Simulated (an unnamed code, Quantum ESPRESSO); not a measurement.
# BP (P6_3mc): modes at Γ and the response to a field, part 2 of 4

Wanted: the vibrations of BP (P6_3mc) at Γ, by two programs.

Quantum ESPRESSO 7.5; DFT LDA, scalar-relativistic, plane waves, JTH PAW pseudopotentials.

So far. Step 2 (A first look): A gap of 0.91 eV opens on this mesh, so the crystal is taken as an insulator; the start stands at -4.8 GPa. Step 4 (Ground state): The cell stands at -0.015 GPa, close enough for phonons. The relaxed cell has a = 3.157, c = 5.239 Å (conventional setting).

## 5. Linear response at Γ

At q = 0 one unit cell holds all displacements; symmetry groups them into irreducible representations that are solved one by one. The response to a field gives ε∞ and the Born charges, which polar modes need.

ph.in

```
phonons
 &inputph
    prefix='x',
    outdir='./tmp',
    fildyn='g.dyn',
    tr2_ph=1.0d-18,
    epsil=.true.,
 /
0.000000000 0.000000000 0.000000000
```

Started as:

```sh
$ OMP_NUM_THREADS=1 mpirun -n 4 ph.x -nk 4 -in ph.in > ph.out
```

Log:

```text
[banners, grids, parts of the stress and lines that vanish by symmetry left out]
[banner, memory and clock lines left out]
Program PHONON v.7.5

     ./tmp/x.save/

     file B.upf: wavefunction(s)  2S 0S 2P 0P renormalized
     file P.upf: wavefunction(s)  0S 0P renormalized

     IMPORTANT: XC functional enforced from input :
     Exchange-correlation= PW
                           (   1   4   0   0   0   0   0)
     Any further DFT definition will be discarded
     Please, verify this is what you really want

     G-vector sticks info

     Check: negative core charge=   -0.000002

     negative rho (up, down):  1.416E-03 0.000E+00
     Reading collected, re-writing distributed wavefunctions in ./tmp/

     Number and degeneracy of irreps per q-point
       N         xq(1)         xq(2)         xq(3)   N irreps
       1   0.000000000   0.000000000   0.000000000       8
        1   1   1   1   2   2   2   2

     Calculation of q =    0.0000000   0.0000000   0.0000000

     phonons

     bravais-lattice index     =            0
     lattice parameter (alat)  =       5.9663  a.u.
     unit-cell volume          =     305.1753 (a.u.)^3
     number of atoms/cell      =            4
     number of atomic types    =            2
     kinetic-energy cut-off    =      40.0000  Ry
     charge density cut-off    =     200.0000  Ry
     convergence threshold     =      1.0E-18
     beta                      =       0.7000
     number of iterations used =            4
     Exchange-correlation= PW
                           (   1   4   0   0   0   0   0)

     celldm(1)=    5.96627  celldm(2)=    0.00000  celldm(3)=    0.00000
     celldm(4)=    0.00000  celldm(5)=    0.00000  celldm(6)=    0.00000

     crystal axes: (cart. coord. in units of alat)
               a(1) = (  1.0000  0.0000  0.0000 )
               a(2) = ( -0.5000  0.8660  0.0000 )
               a(3) = (  0.0000  0.0000  1.6592 )

     reciprocal axes: (cart. coord. in units 2 pi/alat)
               b(1) = (  1.0000  0.5774 -0.0000 )
               b(2) = (  0.0000  1.1547  0.0000 )
               b(3) = (  0.0000 -0.0000  0.6027 )

     Atoms inside the unit cell:

     Cartesian axes

     site n.  atom      mass           positions (alat units)
        1  B      10.8100   tau(    1) = (    0.50000    0.28868    0.83038  )
        2  B      10.8100   tau(    2) = (   -0.00000    0.57735    0.00076  )
        3  P      30.9738   tau(    3) = (    0.50000    0.28868    1.45107  )
        4  P      30.9738   tau(    4) = (   -0.00000    0.57735    0.62145  )

     Computing dynamical matrix for
                    q = (   0.0000000   0.0000000   0.0000000 )

     13 Sym.Ops. (with q -> -q+G )

     G cutoff =  180.3336  (  14547 G-vectors)     FFT grid: ( 27, 27, 48)
     G cutoff =  144.2669  (  10347 G-vectors)  smooth grid: ( 25, 25, 40)
     number of k points=    36
                       cart. coord. in units 2pi/alat
        k(    1) = (   0.0000000   0.0000000   0.0000000), wk =   0.0061728
        k(    2) = (   0.0000000   0.0000000   0.1506714), wk =   0.0123457
        k(    3) = (   0.0000000   0.0000000  -0.3013428), wk =   0.0061728
        [... further k-points left out ...]

     PseudoPot. # 1 for B  read from file:
     ./pseudo/B.upf
     Pseudo is Projector augmented-wave + core cor, Zval =  3.0
     Shape of augmentation charge: SINC**2
     Using radial grid of  906 points,  4 beta functions with:
                l(1) =   0
                l(2) =   0
                l(3) =   1
                l(4) =   1
     Q(r) pseudized with 0 coefficients

     PseudoPot. # 2 for P  read from file:
     ./pseudo/P.upf
     Pseudo is Projector augmented-wave + core cor, Zval =  5.0
     Shape of augmentation charge: SINC**2
     Using radial grid of  994 points,  4 beta functions with:
                l(1) =   0
                l(2) =   0
                l(3) =   1
                l(4) =   1
     Q(r) pseudized with 0 coefficients

     Mode symmetry, C_6v (6mm)  point group:

     Electric field:
     Dielectric constant
     Born effective charges as d Force / d E

     Atomic displacements:
     There are    8 irreducible representations

     Representation     1      1 modes -  To be done

     Representation     2      1 modes -  To be done

     Representation     3      1 modes -  To be done

     Representation     4      1 modes -  To be done

     Representation     5      2 modes -  To be done

     Representation     6      2 modes -  To be done

     Representation     7      2 modes -  To be done

     Representation     8      2 modes -  To be done

     Alpha used in Ewald sum =   2.0000

     negative rho (up, down):  1.416E-03 0.000E+00

     Electric Fields Calculation

      thresh= 1.000E-02 alpha_mix =  0.700 |ddv_scf|^2 =  2.789E-07

      thresh= 5.281E-05 alpha_mix =  0.700 |ddv_scf|^2 =  6.300E-09

      thresh= 7.937E-06 alpha_mix =  0.700 |ddv_scf|^2 =  3.070E-10

      thresh= 1.752E-06 alpha_mix =  0.700 |ddv_scf|^2 =  5.455E-11

      thresh= 7.386E-07 alpha_mix =  0.700 |ddv_scf|^2 =  1.776E-13

      thresh= 4.215E-08 alpha_mix =  0.700 |ddv_scf|^2 =  8.053E-15

      thresh= 8.974E-09 alpha_mix =  0.700 |ddv_scf|^2 =  6.174E-17

      thresh= 7.858E-10 alpha_mix =  0.700 |ddv_scf|^2 =  9.342E-19

     End of electric fields calculation

          Dielectric constant in cartesian axis

          (       9.154434983       0.000000000       0.000000000 )
          (       0.000000000       9.154434981       0.000000000 )
          (       0.000000000       0.000000000       9.394383486 )

          Effective charges (d Force / dE) in cartesian axis without acoustic sum rule applied (asr)

           atom    1  B     Mean Z*:       -0.66186
      Ex  (       -0.66835       -0.00000        0.00000 )
      Ey  (        0.00000       -0.66835        0.00000 )
      Ez  (        0.00000        0.00000       -0.64887 )
           atom    2  B     Mean Z*:       -0.66186
      Ex  (       -0.66835       -0.00000        0.00000 )
      Ey  (       -0.00000       -0.66835        0.00000 )
      Ez  (        0.00000       -0.00000       -0.64887 )
           atom    3  P     Mean Z*:        0.64564
      Ex  (        0.63400       -0.00000        0.00000 )
      Ey  (       -0.00000        0.63400       -0.00000 )
      Ez  (        0.00000        0.00000        0.66894 )
           atom    4  P     Mean Z*:        0.64564
      Ex  (        0.63400       -0.00000        0.00000 )
      Ey  (       -0.00000        0.63400        0.00000 )
      Ez  (        0.00000        0.00000        0.66894 )

          Effective charges Sum: Mean:       -0.03243
             -0.06872       -0.00000        0.00000
             -0.00000       -0.06872        0.00000
              0.00000        0.00000        0.04014

          Effective charges (d Force / dE) in cartesian axis with asr applied:
           atom    1  B     Mean Z*:       -0.65375
      E*x (       -0.65118        0.00000       -0.00000 )
      E*y (        0.00000       -0.65118        0.00000 )
      E*z (        0.00000        0.00000       -0.65890 )
           atom    2  B     Mean Z*:       -0.65375
      E*x (       -0.65118        0.00000       -0.00000 )
      E*y (        0.00000       -0.65118        0.00000 )
      E*z (        0.00000       -0.00000       -0.65890 )
           atom    3  P     Mean Z*:        0.65375
      E*x (        0.65118       -0.00000       -0.00000 )
      E*y (       -0.00000        0.65118       -0.00000 )
      E*z (        0.00000        0.00000        0.65890 )
           atom    4  P     Mean Z*:        0.65375
      E*x (        0.65118       -0.00000        0.00000 )
      E*y (        0.00000        0.65118        0.00000 )
      E*z (        0.00000        0.00000        0.65890 )

     Representation #   1 mode #   1

     Self-consistent Calculation

      thresh= 1.000E-02 alpha_mix =  0.700 |ddv_scf|^2 =  2.224E-07

      thresh= 4.716E-05 alpha_mix =  0.700 |ddv_scf|^2 =  5.220E-09

      thresh= 7.225E-06 alpha_mix =  0.700 |ddv_scf|^2 =  5.538E-10

      thresh= 2.353E-06 alpha_mix =  0.700 |ddv_scf|^2 =  7.721E-11

      thresh= 8.787E-07 alpha_mix =  0.700 |ddv_scf|^2 =  2.958E-13

      thresh= 5.438E-08 alpha_mix =  0.700 |ddv_scf|^2 =  1.035E-14

[...]
End of self-consistent calculation

     Convergence has been achieved

     Representation #   2 mode #   2

     Self-consistent Calculation

[...]
End of self-consistent calculation

     Convergence has been achieved

     Representation #   3 mode #   3

     Self-consistent Calculation

[...]
End of self-consistent calculation

     Convergence has been achieved

     Representation #   4 mode #   4

     Self-consistent Calculation

[...]
End of self-consistent calculation

     Convergence has been achieved

     Representation #   5 modes #   5   6

     Self-consistent Calculation

[...]
End of self-consistent calculation

     Convergence has been achieved

     Representation #   6 modes #   7   8

     Self-consistent Calculation

[...]
End of self-consistent calculation

     Convergence has been achieved

     Representation #   7 modes #   9  10

     Self-consistent Calculation

[...]
End of self-consistent calculation

     Convergence has been achieved

     Representation #   8 modes #  11  12

     Self-consistent Calculation

      thresh= 1.000E-02 alpha_mix =  0.700 |ddv_scf|^2 =  9.500E-08

      thresh= 3.082E-05 alpha_mix =  0.700 |ddv_scf|^2 =  2.884E-09

      thresh= 5.371E-06 alpha_mix =  0.700 |ddv_scf|^2 =  7.407E-11

      thresh= 8.606E-07 alpha_mix =  0.700 |ddv_scf|^2 =  3.335E-13

      thresh= 5.775E-08 alpha_mix =  0.700 |ddv_scf|^2 =  4.435E-15

      thresh= 6.660E-09 alpha_mix =  0.700 |ddv_scf|^2 =  6.921E-17

      thresh= 8.319E-10 alpha_mix =  0.700 |ddv_scf|^2 =  3.603E-19

     End of self-consistent calculation

     Convergence has been achieved

     Number of q in the star =    1
     List of q in the star:
          1   0.000000000   0.000000000   0.000000000

          Dielectric constant in cartesian axis

          (       9.154434983       0.000000000       0.000000000 )
          (       0.000000000       9.154434981       0.000000000 )
          (       0.000000000       0.000000000       9.394383486 )

          Effective charges (d Force / dE) in cartesian axis without acoustic sum rule applied (asr)

           atom    1  B     Mean Z*:       -0.66186
      Ex  (       -0.66835       -0.00000        0.00000 )
      Ey  (        0.00000       -0.66835        0.00000 )
      Ez  (        0.00000        0.00000       -0.64887 )
           atom    2  B     Mean Z*:       -0.66186
      Ex  (       -0.66835       -0.00000        0.00000 )
      Ey  (       -0.00000       -0.66835        0.00000 )
      Ez  (        0.00000       -0.00000       -0.64887 )
           atom    3  P     Mean Z*:        0.64564
      Ex  (        0.63400       -0.00000        0.00000 )
      Ey  (       -0.00000        0.63400       -0.00000 )
      Ez  (        0.00000        0.00000        0.66894 )
           atom    4  P     Mean Z*:        0.64564
      Ex  (        0.63400       -0.00000        0.00000 )
      Ey  (       -0.00000        0.63400        0.00000 )
      Ez  (        0.00000        0.00000        0.66894 )

          Effective charges Sum: Mean:       -0.03243
             -0.06872       -0.00000        0.00000
             -0.00000       -0.06872        0.00000
              0.00000        0.00000        0.04014

          Effective charges (d Force / dE) in cartesian axis with asr applied:
           atom    1  B     Mean Z*:       -0.65375
      E*x (       -0.65118        0.00000       -0.00000 )
      E*y (        0.00000       -0.65118        0.00000 )
      E*z (        0.00000        0.00000       -0.65890 )
           atom    2  B     Mean Z*:       -0.65375
      E*x (       -0.65118        0.00000       -0.00000 )
      E*y (        0.00000       -0.65118        0.00000 )
      E*z (        0.00000       -0.00000       -0.65890 )
           atom    3  P     Mean Z*:        0.65375
      E*x (        0.65118       -0.00000       -0.00000 )
      E*y (       -0.00000        0.65118       -0.00000 )
      E*z (        0.00000        0.00000        0.65890 )
           atom    4  P     Mean Z*:        0.65375
      E*x (        0.65118       -0.00000        0.00000 )
      E*y (        0.00000        0.65118        0.00000 )
      E*z (        0.00000        0.00000        0.65890 )

     Diagonalizing the dynamical matrix

     q = (    0.000000000   0.000000000   0.000000000 )

 **************************************************************************
     freq (    1) =      -0.013058 [THz] =      -0.435570 [cm-1]
     freq (    2) =      -0.013058 [THz] =      -0.435570 [cm-1]
     freq (    3) =       0.014871 [THz] =       0.496027 [cm-1]
     freq (    4) =       6.385819 [THz] =     213.008000 [cm-1]
     freq (    5) =       6.385819 [THz] =     213.008000 [cm-1]
     freq (    6) =      15.600937 [THz] =     520.391233 [cm-1]
     freq (    7) =      23.287851 [THz] =     776.799082 [cm-1]
     freq (    8) =      23.444899 [THz] =     782.037667 [cm-1]
     freq (    9) =      23.444899 [THz] =     782.037667 [cm-1]
     freq (   10) =      24.263049 [THz] =     809.328195 [cm-1]
     freq (   11) =      24.570533 [THz] =     819.584749 [cm-1]
     freq (   12) =      24.570533 [THz] =     819.584749 [cm-1]
 **************************************************************************

     Mode symmetry, C_6v (6mm)  point group:

     freq (   1-   2) =         -0.4  [cm-1]   --> E_1             I+R
     freq (   3-   3) =          0.5  [cm-1]   --> A_1             I+R
     freq (   4-   5) =        213.0  [cm-1]   --> E_2             R
     freq (   6-   6) =        520.4  [cm-1]   --> B_1
     freq (   7-   7) =        776.8  [cm-1]   --> B_1
     freq (   8-   9) =        782.0  [cm-1]   --> E_2             R
     freq (  10-  10) =        809.3  [cm-1]   --> A_1             I+R
     freq (  11-  12) =        819.6  [cm-1]   --> E_1             I+R
```

Numbers from this step:

* miss of the charge sum rule: 0.06870 e
* largest acoustic frequency at the zone centre before the sum rule: 0.5 cm⁻¹
* highest optical zone-centre mode (no LO-TO term): 819.6 cm⁻¹
* lowest optical zone-centre mode: 213.0 cm⁻¹
* mean high-frequency dielectric constant: 9.234
* largest Born charge in size (third of the trace): 0.6619 e

Born charge (rows field, columns displacement), before the sum rule (e), principal values of the symmetric part by kind of site:

```
atom  atoms with these values      low   middle     high     mean
  B1                        2  -0.6684  -0.6684  -0.6489  -0.6619
  P3                        2   0.6340   0.6340   0.6689   0.6456
```

In full for P3:

```
0.6340 0.0000 0.0000
0.0000 0.6340 0.0000
0.0000 0.0000 0.6689
```

High-frequency dielectric tensor:

```
9.15 0.00 0.00
0.00 9.15 0.00
0.00 0.00 9.39
```

The acoustic modes at Γ come out as far as 0.5 cm⁻¹ from zero, where they should vanish, a small numerical error; the Born charges miss their sum rule by 0.069 e, too much: mesh or cutoff is short for the field response.

## 6. Modes with the sum rule

A rigid shift of the crystal must cost nothing, but grids and finite bases break this; the acoustic sum rule is imposed before the matrix is diagonalised again. With Born charges the intensities follow, and the static dielectric tensor.

dynmat.in

```
 &input
    fildyn='g.dyn',
    asr='simple',
    fileig='dynmat.eig',
    lperm=.true.,
 /
```

Started as:

```sh
$ dynmat.x -in dynmat.in > dynmat.out
```

Log:

```text
[banner, memory and clock lines left out]
Program DYNMAT v.7.5

     Reading Dynamical Matrix from file g.dyn
     ...Force constants read
     ...epsilon and Z* read
     A direction for q was not specified:TO-LO splitting will be absent

     Polarizability (A^3 units)
     multiply by 0.267037 for Clausius-Mossotti correction
        29.345180    0.000000    0.000000
         0.000000   29.345180    0.000000
         0.000000    0.000000   30.208678

     IR activities are in (D/A)^2/amu units

# mode   [cm-1]    [THz]      IR
    1     -0.00   -0.0000    0.0000
    2      0.00    0.0000    0.0000
    3      0.00    0.0000    0.0000
    4    213.01    6.3858    0.0000
    5    213.01    6.3858    0.0000
    6    520.39   15.6009    0.0000
    7    776.80   23.2879    0.0000
    8    782.04   23.4449    0.0000
    9    782.04   23.4449    0.0000
   10    809.33   24.2630    2.5000
   11    819.58   24.5705    2.4416
   12    819.58   24.5705    2.4416

Electronic dielectric permittivity tensor (relative, adimensional)
         9.154435    0.000000    0.000000
         0.000000    9.154435    0.000000
         0.000000    0.000000    9.394383

 ... with zone-center polar mode contributions
         9.325868    0.000000   -0.000000
         0.000000    9.325868   -0.000000
        -0.000000   -0.000000    9.574388

4 [cm-1]
[end of the log left out, with the tail of the file of modes that dynmat.x writes under the same name]
```

This step gave:

```yaml
mean_static_dielectric_constant: 9.409
```

Unit eigenvectors of the mass-weighted matrix after the sum rule; no LO-TO term. The modes at Γ (shares of kinetic energy by element, %):

```
mode  frequency (cm⁻¹)  symmetry  B %  P %
   1               0.0  acoustic   26   74
   2               0.0  acoustic   26   74
   3               0.0  acoustic   26   74
   4             213.0        E2   24   76
   5             213.0        E2   24   76
   6             520.4        B1    0  100
   7             776.8        B1  100    0
   8             782.0        E2   76   24
   9             782.0        E2   76   24
  10             809.3        A1   74   26
  11             819.6        E1   74   26
  12             819.6        E1   74   26
```

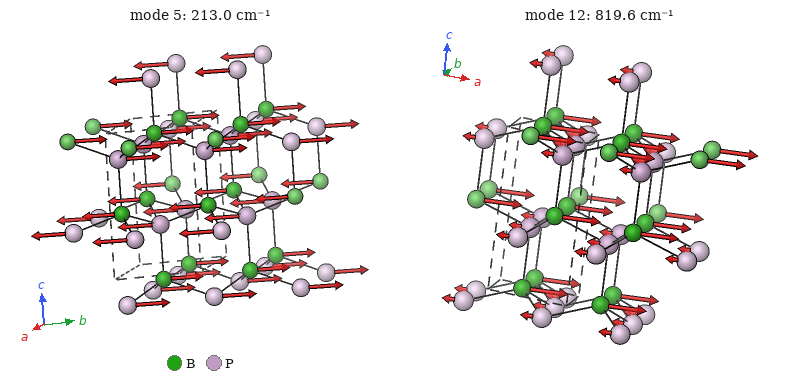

Displacement patterns of modes 5 and 12 at Γ; arrows are exaggerated. 2×2×1 cells are drawn. Some periodic images of atoms are drawn too.

Degenerate modes summed, no LO-TO term. Infrared lines, with heights relative to the strongest:

```
position (cm⁻¹)  lines merged  label  IR intensity, relative
            213             2     E2                     0.0
            520             1     B1                     0.0
            777             1     B1                     0.0
            782             2     E2                     0.0
            809             1     A1                      51
            820             2     E1                     100
```

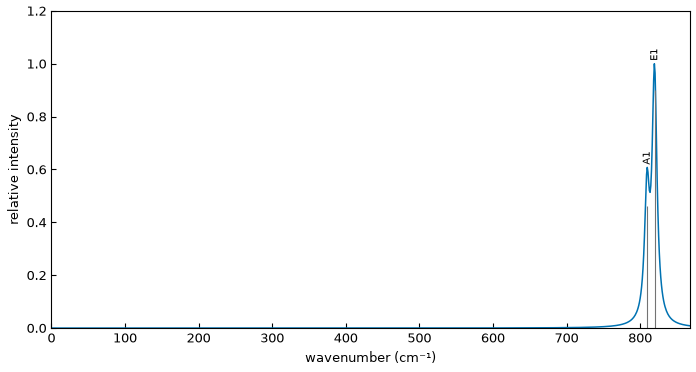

The infrared spectrum, broadened with Lorentzians of width 8 cm⁻¹; bars mark the lines.

Static dielectric tensor (ions relaxed, fixed cell):

```
9.33 0.00 0.00
0.00 9.33 0.00
0.00 0.00 9.57
```

The rule moves no optical mode by more than 0.1 cm⁻¹.

## 7. Sum rules set otherwise: a sum rule for molecules or wires on a crystal

This rule also removes rotations, which suits molecules and not a crystal; it is tried to see the harm.

dynmat.in

```
 &input
    fildyn='g.dyn',
    asr='zero-dim',
    fileig='dynmat.eig',
    lperm=.true.,
 /
```

Started as:

```sh
$ dynmat.x -in dynmat.in > dynmat.out
```

Log:

```text
[banner, memory and clock lines left out]
Program DYNMAT v.7.5

     Reading Dynamical Matrix from file g.dyn
     ...Force constants read
     ...epsilon and Z* read
     Acoustic Sum Rule: || Z*(ASR) - Z*(orig)|| =    1.470833E+00
     Acoustic Sum Rule: ||dyn(ASR) - dyn(orig)||=    1.323018E+00
     A direction for q was not specified:TO-LO splitting will be absent

     Polarizability (A^3 units)
     multiply by 0.267037 for Clausius-Mossotti correction
        29.345180    0.000000    0.000000
         0.000000   29.345180    0.000000
         0.000000    0.000000   30.208678

     IR activities are in (D/A)^2/amu units

# mode   [cm-1]    [THz]      IR
    1     -0.00   -0.0000    0.0000
    2     -0.00   -0.0000    0.0000
    3     -0.00   -0.0000    0.0000
    4      0.00    0.0000    0.0000
    5      0.00    0.0000    0.0000
    6      0.00    0.0000    0.0000
    7    227.37    6.8164    0.0001
    8    244.08    7.3173    0.0000
    9    555.39   16.6501    0.0371
   10    782.93   23.4717    0.0007
   11    809.11   24.2564    1.7351
   12    809.33   24.2631    2.5000

Electronic dielectric permittivity tensor (relative, adimensional)
         9.154435    0.000000    0.000000
         0.000000    9.154435    0.000000
         0.000000    0.000000    9.394383

 ... with zone-center polar mode contributions
         9.252561   -0.056653   -0.000000
        -0.056653    9.187144    0.000000
        -0.000000    0.000000    9.574388

[end of the log left out, with the tail of the file of modes that dynmat.x writes under the same name]
```

The run ended normally, but on settings that are not sound.

The fault: a sum rule for molecules or wires on a crystal; 3 optical modes are projected out to zero frequency, as if they were rotations.

For a crystal the rule has to be 'simple' or 'crystal'.

Zone-centre frequencies as printed; negative means imaginary. Modes:

```
mode  frequency (cm⁻¹)
   1                 0
   2                 0
   3                 0
   4                 0
   5                 0
   6                 0
   7             227.4
   8             244.1
   9             555.4
  10             782.9
  11             809.1
  12             809.3
```

(Continued in part 3 of 4.)

[Host names and launcher messages were left out of these logs when they were recorded.]

[Logs are printed without paths, hosts, clocks, repeated set-up lines and the standing remarks that a program may print on its own settings, such as how far it seeks lower states.]

[Hosts, paths, dates, database ids (printed as entryN), source tags and the programs' standing remarks are cut or masked in the printed files.]
